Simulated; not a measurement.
# BGeF (triplet): PBE, BLYP, r2SCAN, PBE0, B3LYP, wB97X-V over vertical spin and charge gaps and displaced geometries, cc-pVDZ, part 2 of 3

Gaussian basis; cc-pVDZ, all electrons in the functionals.

## Step 16: r2SCAN, charge 1, quartet

Input file in.yaml:

```yaml
crystal:
  periodic: [false, false, false]
  atoms:
    - {symbol: F, position_ang: [0.000000, 0.000000, -1.510700]}
    - {symbol: B, position_ang: [0.000000, 0.000000, -0.230200]}
    - {symbol: Ge, position_ang: [0.000000, 0.000000, 1.740900]}
basis:
  gaussian: {orbitals: cc-pVDZ}
total_charge: 1
magnetization: {spin_polarized: true, initial_magnetization: 3}
hamiltonian: {xc: {name: r2SCAN}}
output: {forces: true}
```

Launch:

```console
$ dft run in.yaml --threads 1 --pin off --events-out ev --progress --plain --max-ram 2393MiB
```

Output:

```text
Functional definition: r2SCAN
  name "r2SCAN"
  cite "Furness, Kaplan, Ning, Perdew & Sun, J. Phys. Chem. Lett. 11, 8208 (2020) doi:10.1021/acs.jpclett.0c02405"
  cite "Furness, Kaplan, Ning, Perdew & Sun, J. Phys. Chem. Lett. 11, 9248 (2020) doi:10.1021/acs.jpclett.0c03077"
  parent r2scan
  parameter k0 = 0.174
  parameter k1 = 0.065
  parameter a1 = 4.9479
  exchange = r2scan_x(k0 = k0, k1 = k1, a1 = a1)
  correlation = r2scan_c
665 factors; their error is unknown
mean field evaluation 1: about -59880.7778 eV, gradient 5.9e1 eV
mean field evaluation 2: about -59565.1118 eV, gradient 1.9e2 eV
mean field evaluation 4: about -59891.9002 eV, gradient 2.9e1 eV
mean field evaluation 8: about -59897.9113 eV, gradient 1.2e-1 eV
mean field evaluation 16: about -59897.8949 eV, gradient 5.2e-5 eV
mean field -59897.89490349 eV, -2201.2070374518 hartree, gradient 5.2e-5 eV, S^2 3.757210; 0 other end points of the search recorded, 0 dependent functions left out
the calculation of the forces begins
reference -59897.89491404 eV, -2201.2070378395 hartree; 24, 21 occupied and 31, 34 virtual orbitals, 665 factors
Total energy: -59897.89491404 eV, -2201.2070378395 hartree
Atom 0 at     0.000000     0.000000    -1.510700 Å, force    -0.000000    -0.000000     0.793724 eV/Å
Atom 1 at     0.000000     0.000000    -0.230200 Å, force     0.000000     0.000000     0.285193 eV/Å
Atom 2 at     0.000000     0.000000     1.740900 Å, force    -0.000000    -0.000000    -1.078917 eV/Å
Dipole moment:    -0.000000     0.000000     0.200961 e Å
```

Wall time 4.5 s (1 thread of Arm Neoverse V1, shared host).

From the report: ⟨S²⟩ of the determinant 3.757 (pure quartet: 3.75).

From charge 0, triplet: +9874.4 meV.

## Step 17: r2SCAN, displaced geometry v1

Input file in.yaml:

```yaml
crystal:
  periodic: [false, false, false]
  atoms:
    - {symbol: F, position_ang: [-0.015433, -0.009008, -1.489060]}
    - {symbol: B, position_ang: [-0.016266, -0.025151, -0.219713]}
    - {symbol: Ge, position_ang: [0.031698, 0.034159, 1.708773]}
basis:
  gaussian: {orbitals: cc-pVDZ}
magnetization: {spin_polarized: true, initial_magnetization: 2}
hamiltonian: {xc: {name: r2SCAN}}
```

Launched as before.

Output, cut to the lines that bear on the results:

```text
Functional definition: r2SCAN
  name "r2SCAN"
  cite "Furness, Kaplan, Ning, Perdew & Sun, J. Phys. Chem. Lett. 11, 8208 (2020) doi:10.1021/acs.jpclett.0c02405"
  cite "Furness, Kaplan, Ning, Perdew & Sun, J. Phys. Chem. Lett. 11, 9248 (2020) doi:10.1021/acs.jpclett.0c03077"
  parent r2scan
[...]
665 factors; their error is unknown
[...]
mean field -59907.73373984 eV, -2201.5686080187 hartree, gradient 4.3e-5 eV, S^2 2.011206; 0 other end points of the search recorded, 0 dependent functions left out
reference -59907.73374933 eV, -2201.5686083675 hartree; 24, 22 occupied and 31, 33 virtual orbitals, 665 factors
Total energy: -59907.73374933 eV, -2201.5686083675 hartree
```

Wall time 3.6 s (1 thread of Arm Neoverse V1, shared host).

From the report: ⟨S²⟩ of the determinant 2.011 (pure triplet: 2.00).

From charge 0, triplet: +35.6 meV.

## Step 18: r2SCAN, displaced geometry v2

Input file in.yaml:

```yaml
crystal:
  periodic: [false, false, false]
  atoms:
    - {symbol: F, position_ang: [0.084376, 0.005225, -1.515702]}
    - {symbol: B, position_ang: [-0.080498, 0.013599, -0.223609]}
    - {symbol: Ge, position_ang: [-0.003878, -0.018825, 1.739311]}
basis:
  gaussian: {orbitals: cc-pVDZ}
magnetization: {spin_polarized: true, initial_magnetization: 2}
hamiltonian: {xc: {name: r2SCAN}}
```

Same command.

Output, cut to the lines that bear on the results:

```text
Functional definition: r2SCAN
  name "r2SCAN"
  cite "Furness, Kaplan, Ning, Perdew & Sun, J. Phys. Chem. Lett. 11, 8208 (2020) doi:10.1021/acs.jpclett.0c02405"
  cite "Furness, Kaplan, Ning, Perdew & Sun, J. Phys. Chem. Lett. 11, 9248 (2020) doi:10.1021/acs.jpclett.0c03077"
  parent r2scan
[...]
665 factors; their error is unknown
[...]
mean field -59907.75756083 eV, -2201.5694834241 hartree, gradient 7.3e-5 eV, S^2 2.012200; 0 other end points of the search recorded, 0 dependent functions left out
reference -59907.75757031 eV, -2201.5694837725 hartree; 24, 22 occupied and 31, 33 virtual orbitals, 665 factors
Total energy: -59907.75757031 eV, -2201.5694837725 hartree
```

Wall time 3.6 s (1 thread of Arm Neoverse V1, shared host).

From the report: ⟨S²⟩ of the determinant 2.012 (pure triplet: 2.00).

From charge 0, triplet: +11.8 meV.

## Step 19: PBE0, charge 0, triplet

Input file in.yaml:

```yaml
crystal:
  periodic: [false, false, false]
  atoms:
    - {symbol: F, position_ang: [0.000000, 0.000000, -1.510700]}
    - {symbol: B, position_ang: [0.000000, 0.000000, -0.230200]}
    - {symbol: Ge, position_ang: [0.000000, 0.000000, 1.740900]}
basis:
  gaussian: {orbitals: cc-pVDZ}
magnetization: {spin_polarized: true, initial_magnetization: 2}
hamiltonian: {xc: {name: PBE0}}
output: {forces: true, orbitals: {seedname: orbitals}}
```

Same command.

Output:

```text
Functional definition: PBE0
  name "PBE0"
  cite "Adamo & Barone, J. Chem. Phys. 110, 6158 (1999) doi:10.1063/1.478522"
  cite "Perdew, Burke & Ernzerhof, Phys. Rev. Lett. 77, 3865 (1996) doi:10.1103/PhysRevLett.77.3865"
  parent pbe
  parameter a = 0.25
  parameter kappa = 0.804
  parameter beta = 0.06672455060314922
  exchange = (1 - a)*pbe_x(kappa = kappa, mu = beta*pi^2/3) + a*exact_x
  correlation = pbe_c(beta = beta)
589 factors; integrals over basis functions are off by at most 9.6e-4 eV
mean field evaluation 1: about -59898.2129 eV, gradient 1.3e1 eV
mean field evaluation 2: about -59897.5964 eV, gradient 1.9e1 eV
mean field evaluation 4: about -59898.9165 eV, gradient 6.7e-1 eV
mean field evaluation 8: about -59898.9575 eV, gradient 2.7e-2 eV
mean field evaluation 16: about -59898.9575 eV, gradient 2.3e-5 eV
mean field -59898.95747459 eV, -2201.2460862195 hartree, gradient 2.3e-5 eV, S^2 2.006270; 0 other end points of the search recorded, 0 dependent functions left out
the calculation of the forces begins
reference -59898.95749610 eV, -2201.2460870101 hartree; 24, 22 occupied and 31, 33 virtual orbitals, 589 factors
Total energy: -59898.95749610 eV, -2201.2460870101 hartree
Atom 0 at     0.000000     0.000000    -1.510700 Å, force    -0.000000     0.000000    -0.707380 eV/Å
Atom 1 at     0.000000     0.000000    -0.230200 Å, force     0.000000    -0.000000     0.601718 eV/Å
Atom 2 at     0.000000     0.000000     1.740900 Å, force    -0.000000     0.000000     0.105662 eV/Å
Dipole moment:    -0.000000     0.000000    -0.180796 e Å
```

It took 2.4 s on 1 thread of Arm Neoverse V1, shared host.

From the report: ⟨S²⟩ of the determinant 2.006 (pure triplet: 2.00).

Orbitals, density, ELF and potential are computed afterwards from the orbital file.

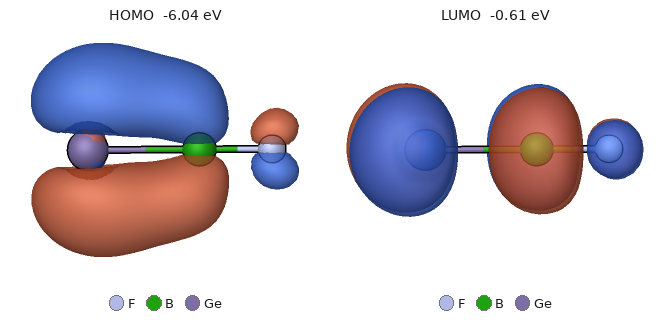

PBE0/cc-pVDZ orbitals (alpha spin) near the gap, drawn at the value that encloses 70 % of each; the two colours are the two signs.

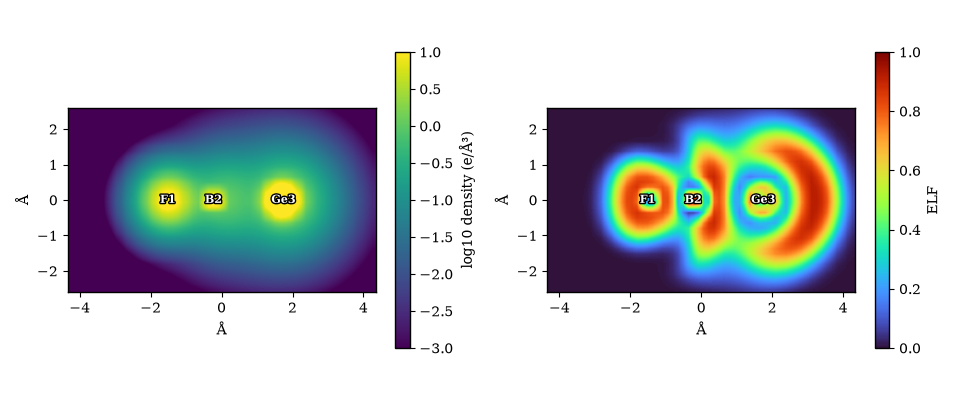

Density (left) and ELF (right) in a plane through or near 3 of the atoms.

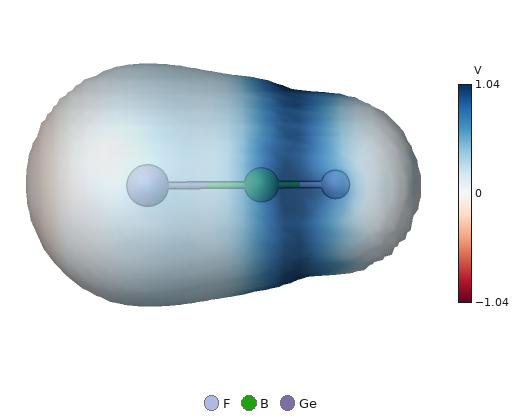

The potential that a unit positive charge feels on the 0.002 e/bohr³ surface, from -0.10 V near Ge3 to 1.04 V near B2.

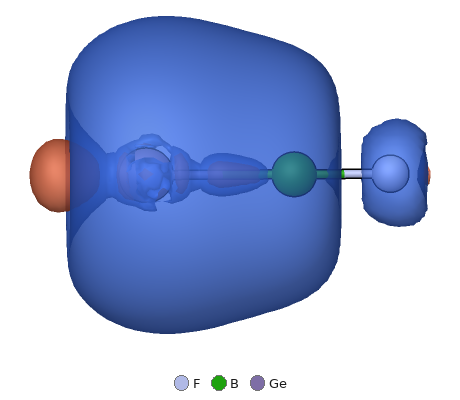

Spin density at ±0.01 e/Å³ (alpha excess blue, beta excess red).

## Step 20: PBE0, charge 0, singlet

Edit in.yaml of step 19 so:

```diff
@@ -8,3 +8,3 @@
   gaussian: {orbitals: cc-pVDZ}
-magnetization: {spin_polarized: true, initial_magnetization: 2}
+magnetization: {spin_polarized: true, initial_magnetization: 0}
 hamiltonian: {xc: {name: PBE0}}
```

Same command.

Output:

```text
Functional definition: PBE0
  name "PBE0"
  cite "Adamo & Barone, J. Chem. Phys. 110, 6158 (1999) doi:10.1063/1.478522"
  cite "Perdew, Burke & Ernzerhof, Phys. Rev. Lett. 77, 3865 (1996) doi:10.1103/PhysRevLett.77.3865"
  parent pbe
  parameter a = 0.25
  parameter kappa = 0.804
  parameter beta = 0.06672455060314922
  exchange = (1 - a)*pbe_x(kappa = kappa, mu = beta*pi^2/3) + a*exact_x
  correlation = pbe_c(beta = beta)
589 factors; integrals over basis functions are off by at most 9.6e-4 eV
mean field evaluation 1: about -59897.3295 eV, gradient 1.4e1 eV
mean field evaluation 2: about -59896.5097 eV, gradient 2.1e1 eV
mean field evaluation 4: about -59897.9859 eV, gradient 3.0e-1 eV
mean field evaluation 8: about -59898.0177 eV, gradient 4.8e-2 eV
mean field evaluation 16: about -59898.1353 eV, gradient 7.6e-1 eV
mean field evaluation 32: about -59898.0476 eV, gradient 5.4e-1 eV
mean field evaluation 64: about -59898.7175 eV, gradient 3.3e-4 eV
mean field -59898.71748572 eV, -2201.2372667914 hartree, gradient 1.9e-5 eV, S^2 1.005180; 5 other end points of the search recorded, 0 dependent functions left out
the calculation of the forces begins
reference -59898.71750601 eV, -2201.2372675370 hartree; 23, 23 occupied and 32, 32 virtual orbitals, 589 factors
Total energy: -59898.71750601 eV, -2201.2372675370 hartree
Atom 0 at     0.000000     0.000000    -1.510700 Å, force    -0.000000     0.000000    -0.730844 eV/Å
Atom 1 at     0.000000     0.000000    -0.230200 Å, force     0.000000    -0.000000     0.569971 eV/Å
Atom 2 at     0.000000     0.000000     1.740900 Å, force    -0.000000     0.000000     0.160873 eV/Å
Dipole moment:    -0.000000     0.000000    -0.172481 e Å
```

Wall time 8 s (1 thread of Arm Neoverse V1, shared host).

From the report: ⟨S²⟩ of the determinant 1.005 (pure singlet: 0.00). The determinant of PBE0 (⟨S²⟩ 1.01) is far from a pure spin state, so its energy mixes those of several spin states; that is harmless only where they are near-degenerate.

From charge 0, triplet: +240.0 meV.

## Step 21: PBE0, charge 0, quintet

Edit in.yaml of step 20 so:

```diff
@@ -8,3 +8,3 @@
   gaussian: {orbitals: cc-pVDZ}
-magnetization: {spin_polarized: true, initial_magnetization: 0}
+magnetization: {spin_polarized: true, initial_magnetization: 4}
 hamiltonian: {xc: {name: PBE0}}
```

The command is unchanged.

Output:

```text
Functional definition: PBE0
  name "PBE0"
  cite "Adamo & Barone, J. Chem. Phys. 110, 6158 (1999) doi:10.1063/1.478522"
  cite "Perdew, Burke & Ernzerhof, Phys. Rev. Lett. 77, 3865 (1996) doi:10.1103/PhysRevLett.77.3865"
  parent pbe
  parameter a = 0.25
  parameter kappa = 0.804
  parameter beta = 0.06672455060314922
  exchange = (1 - a)*pbe_x(kappa = kappa, mu = beta*pi^2/3) + a*exact_x
  correlation = pbe_c(beta = beta)
589 factors; integrals over basis functions are off by at most 9.6e-4 eV
mean field evaluation 1: about -59892.7231 eV, gradient 1.6e1 eV
mean field evaluation 2: about -59892.2498 eV, gradient 2.0e1 eV
mean field evaluation 4: about -59894.2913 eV, gradient 2.0e0 eV
mean field evaluation 8: about -59894.3752 eV, gradient 5.2e-2 eV
mean field evaluation 16: about -59894.3752 eV, gradient 1.8e-5 eV
mean field -59894.37521416 eV, -2201.0776912547 hartree, gradient 1.8e-5 eV, S^2 6.006259; 1 other end points of the search recorded, 0 dependent functions left out
the calculation of the forces begins
reference -59894.37523760 eV, -2201.0776921163 hartree; 25, 21 occupied and 30, 34 virtual orbitals, 589 factors
Total energy: -59894.37523760 eV, -2201.0776921163 hartree
Atom 0 at     0.000000     0.000000    -1.510700 Å, force    -0.000000    -0.000000    -2.608641 eV/Å
Atom 1 at     0.000000     0.000000    -0.230200 Å, force     0.000000     0.000000     1.691634 eV/Å
Atom 2 at     0.000000     0.000000     1.740900 Å, force    -0.000000     0.000000     0.917007 eV/Å
Dipole moment:    -0.000000     0.000000     0.259842 e Å
```

It took 3.2 s on 1 thread of Arm Neoverse V1, shared host.

From the report: ⟨S²⟩ of the determinant 6.006 (pure quintet: 6.00).

From charge 0, triplet: +4582.3 meV.

## Step 22: PBE0, charge 1, doublet

Edit in.yaml of step 21 so:

```diff
@@ -8,3 +8,4 @@
   gaussian: {orbitals: cc-pVDZ}
-magnetization: {spin_polarized: true, initial_magnetization: 4}
+total_charge: 1
+magnetization: {spin_polarized: true, initial_magnetization: 1}
 hamiltonian: {xc: {name: PBE0}}
```

The command is unchanged.

Output:

```text
Functional definition: PBE0
  name "PBE0"
  cite "Adamo & Barone, J. Chem. Phys. 110, 6158 (1999) doi:10.1063/1.478522"
  cite "Perdew, Burke & Ernzerhof, Phys. Rev. Lett. 77, 3865 (1996) doi:10.1103/PhysRevLett.77.3865"
  parent pbe
  parameter a = 0.25
  parameter kappa = 0.804
  parameter beta = 0.06672455060314922
  exchange = (1 - a)*pbe_x(kappa = kappa, mu = beta*pi^2/3) + a*exact_x
  correlation = pbe_c(beta = beta)
589 factors; integrals over basis functions are off by at most 9.6e-4 eV
mean field evaluation 1: about -59880.2752 eV, gradient 5.2e1 eV
mean field evaluation 2: about -59716.1363 eV, gradient 1.6e2 eV
mean field evaluation 4: about -59890.4974 eV, gradient 3.4e0 eV
mean field evaluation 8: about -59890.6094 eV, gradient 2.3e-1 eV
mean field evaluation 16: about -59890.6097 eV, gradient 1.7e-5 eV
mean field evaluation 32: about -59890.6097 eV, gradient 1.7e-5 eV
mean field -59890.60974945 eV, -2200.9393129790 hartree, gradient 1.7e-5 eV, S^2 0.753012; 2 other end points of the search recorded, 0 dependent functions left out
the calculation of the forces begins
reference -59890.60977127 eV, -2200.9393137809 hartree; 23, 22 occupied and 32, 33 virtual orbitals, 589 factors
Total energy: -59890.60977127 eV, -2200.9393137809 hartree
Atom 0 at     0.000000     0.000000    -1.510700 Å, force    -0.000000     0.000000     1.502179 eV/Å
Atom 1 at     0.000000     0.000000    -0.230200 Å, force     0.000000    -0.000000    -4.013710 eV/Å
Atom 2 at     0.000000     0.000000     1.740900 Å, force    -0.000000     0.000000     2.511531 eV/Å
Dipole moment:    -0.000000     0.000000    -0.051103 e Å
```

It took 3.5 s on 1 thread of Arm Neoverse V1, shared host.

From the report: ⟨S²⟩ of the determinant 0.753 (pure doublet: 0.75).

From charge 0, triplet: +8347.7 meV.

## Step 23: PBE0, charge 1, quartet

Edit in.yaml of step 22 so:

```diff
@@ -9,3 +9,3 @@
 total_charge: 1
-magnetization: {spin_polarized: true, initial_magnetization: 1}
+magnetization: {spin_polarized: true, initial_magnetization: 3}
 hamiltonian: {xc: {name: PBE0}}
```

Launched as before.

Output:

```text
Functional definition: PBE0
  name "PBE0"
  cite "Adamo & Barone, J. Chem. Phys. 110, 6158 (1999) doi:10.1063/1.478522"
  cite "Perdew, Burke & Ernzerhof, Phys. Rev. Lett. 77, 3865 (1996) doi:10.1103/PhysRevLett.77.3865"
  parent pbe
  parameter a = 0.25
  parameter kappa = 0.804
  parameter beta = 0.06672455060314922
  exchange = (1 - a)*pbe_x(kappa = kappa, mu = beta*pi^2/3) + a*exact_x
  correlation = pbe_c(beta = beta)
589 factors; integrals over basis functions are off by at most 9.6e-4 eV
mean field evaluation 1: about -59873.7287 eV, gradient 5.6e1 eV
mean field evaluation 2: about -59621.0161 eV, gradient 1.8e2 eV
mean field evaluation 4: about -59887.1213 eV, gradient 1.7e1 eV
mean field evaluation 8: about -59888.9986 eV, gradient 2.4e-1 eV
mean field evaluation 16: about -59888.9994 eV, gradient 9.3e-5 eV
mean field -59888.99936049 eV, -2200.8801322762 hartree, gradient 2.5e-5 eV, S^2 3.753556; 0 other end points of the search recorded, 0 dependent functions left out
the calculation of the forces begins
reference -59888.99938343 eV, -2200.8801331193 hartree; 24, 21 occupied and 31, 34 virtual orbitals, 589 factors
Total energy: -59888.99938343 eV, -2200.8801331193 hartree
Atom 0 at     0.000000     0.000000    -1.510700 Å, force     0.000000    -0.000000     1.054582 eV/Å
Atom 1 at     0.000000     0.000000    -0.230200 Å, force    -0.000000     0.000000     0.085208 eV/Å
Atom 2 at     0.000000     0.000000     1.740900 Å, force    -0.000000     0.000000    -1.139790 eV/Å
Dipole moment:    -0.000000     0.000000     0.216229 e Å
```

It took 2.5 s on 1 thread of Arm Neoverse V1, shared host.

From the report: ⟨S²⟩ of the determinant 3.754 (pure quartet: 3.75).

From charge 0, triplet: +9958.1 meV.

## Step 24: PBE0, displaced geometry v1

Input file in.yaml:

```yaml
crystal:
  periodic: [false, false, false]
  atoms:
    - {symbol: F, position_ang: [-0.015433, -0.009008, -1.489060]}
    - {symbol: B, position_ang: [-0.016266, -0.025151, -0.219713]}
    - {symbol: Ge, position_ang: [0.031698, 0.034159, 1.708773]}
basis:
  gaussian: {orbitals: cc-pVDZ}
magnetization: {spin_polarized: true, initial_magnetization: 2}
hamiltonian: {xc: {name: PBE0}}
output: {orbitals: {seedname: orbitals}}
```

The command is unchanged.

Output, cut to the lines that bear on the results:

```text
Functional definition: PBE0
  name "PBE0"
  cite "Adamo & Barone, J. Chem. Phys. 110, 6158 (1999) doi:10.1063/1.478522"
  cite "Perdew, Burke & Ernzerhof, Phys. Rev. Lett. 77, 3865 (1996) doi:10.1103/PhysRevLett.77.3865"
  parent pbe
[...]
589 factors; integrals over basis functions are off by at most 1.0e-3 eV
[...]
mean field -59898.92506044 eV, -2201.2448950215 hartree, gradient 9.8e-6 eV, S^2 2.006261; 0 other end points of the search recorded, 0 dependent functions left out
reference -59898.92508178 eV, -2201.2448958057 hartree; 24, 22 occupied and 31, 33 virtual orbitals, 589 factors
Total energy: -59898.92508178 eV, -2201.2448958057 hartree
```

Run time: 2 s. Hardware: 1 thread of Arm Neoverse V1, shared host.

From the report: ⟨S²⟩ of the determinant 2.006 (pure triplet: 2.00).

From charge 0, triplet: +32.4 meV.

## Step 25: PBE0, displaced geometry v2

Input file in.yaml:

```yaml
crystal:
  periodic: [false, false, false]
  atoms:
    - {symbol: F, position_ang: [0.084376, 0.005225, -1.515702]}
    - {symbol: B, position_ang: [-0.080498, 0.013599, -0.223609]}
    - {symbol: Ge, position_ang: [-0.003878, -0.018825, 1.739311]}
basis:
  gaussian: {orbitals: cc-pVDZ}
magnetization: {spin_polarized: true, initial_magnetization: 2}
hamiltonian: {xc: {name: PBE0}}
output: {orbitals: {seedname: orbitals}}
```

Launched as before.

Output, cut to the lines that bear on the results:

```text
Functional definition: PBE0
  name "PBE0"
  cite "Adamo & Barone, J. Chem. Phys. 110, 6158 (1999) doi:10.1063/1.478522"
  cite "Perdew, Burke & Ernzerhof, Phys. Rev. Lett. 77, 3865 (1996) doi:10.1103/PhysRevLett.77.3865"
  parent pbe
[...]
589 factors; integrals over basis functions are off by at most 9.6e-4 eV
[...]
mean field -59898.93983236 eV, -2201.2454378795 hartree, gradient 6.2e-5 eV, S^2 2.006840; 0 other end points of the search recorded, 0 dependent functions left out
reference -59898.93985381 eV, -2201.2454386677 hartree; 24, 22 occupied and 31, 33 virtual orbitals, 589 factors
Total energy: -59898.93985381 eV, -2201.2454386677 hartree
```

Wall time 2.2 s (1 thread of Arm Neoverse V1, shared host).

From the report: ⟨S²⟩ of the determinant 2.007 (pure triplet: 2.00).

From charge 0, triplet: +17.6 meV.

Orbitals, density, ELF and potential are computed afterwards from the orbital file.

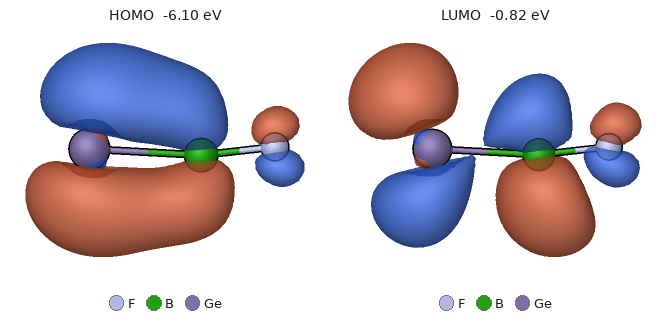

PBE0/cc-pVDZ orbitals (alpha spin) near the gap, drawn at the value that encloses 70 % of each; the two colours are the two signs.

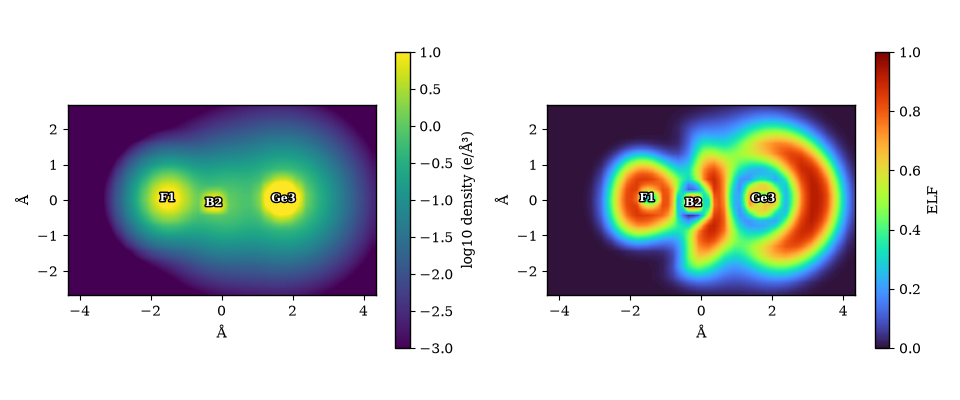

Density (left) and ELF (right) in a plane through or near 3 of the atoms.

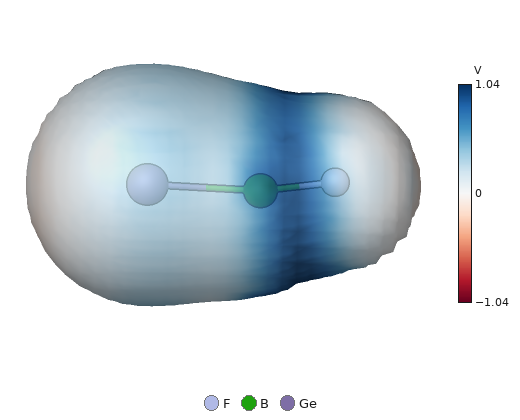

Electrostatic potential on the surface of density 0.002 e/bohr³; red is low, blue high. It runs from -0.09 V near F1 to 1.04 V near B2.

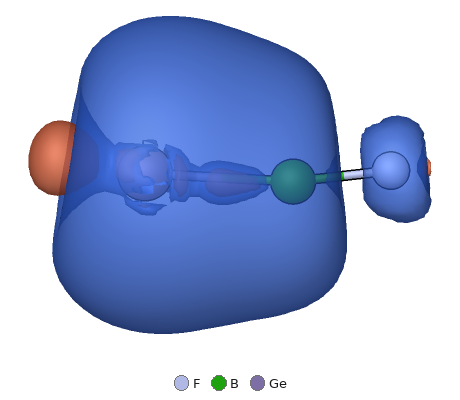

Spin density at ±0.01 e/Å³ (alpha excess blue, beta excess red).

## Step 26: B3LYP, charge 0, triplet

Input file in.yaml:

```yaml
crystal:
  periodic: [false, false, false]
  atoms:
    - {symbol: F, position_ang: [0.000000, 0.000000, -1.510700]}
    - {symbol: B, position_ang: [0.000000, 0.000000, -0.230200]}
    - {symbol: Ge, position_ang: [0.000000, 0.000000, 1.740900]}
basis:
  gaussian: {orbitals: cc-pVDZ}
magnetization: {spin_polarized: true, initial_magnetization: 2}
hamiltonian: {xc: {name: B3LYP}}
```

Same command.

Output, cut to the lines that bear on the results:

```text
Functional definition: B3LYP
  name "B3LYP"
  cite "Stephens, Devlin, Chabalowski & Frisch, J. Phys. Chem. 98, 11623 (1994) doi:10.1021/j100096a001"
  cite "Becke, Phys. Rev. A 38, 3098 (1988) doi:10.1103/PhysRevA.38.3098"
  cite "Lee, Yang & Parr, Phys. Rev. B 37, 785 (1988) doi:10.1103/PhysRevB.37.785"
  cite "Vosko, Wilk & Nusair, Can. J. Phys. 58, 1200 (1980) doi:10.1139/p80-159"
[...]
589 factors; integrals over basis functions are off by at most 9.6e-4 eV
[...]
mean field -59910.93700610 eV, -2201.6863258826 hartree, gradient 2.3e-5 eV, S^2 2.003882; 0 other end points of the search recorded, 0 dependent functions left out
reference -59910.93718739 eV, -2201.6863325447 hartree; 24, 22 occupied and 31, 33 virtual orbitals, 589 factors
Total energy: -59910.93718739 eV, -2201.6863325447 hartree
```

Wall time 1.9 s (1 thread of Arm Neoverse V1, shared host).

From the report: ⟨S²⟩ of the determinant 2.004 (pure triplet: 2.00).

[end of part 2 of 3]
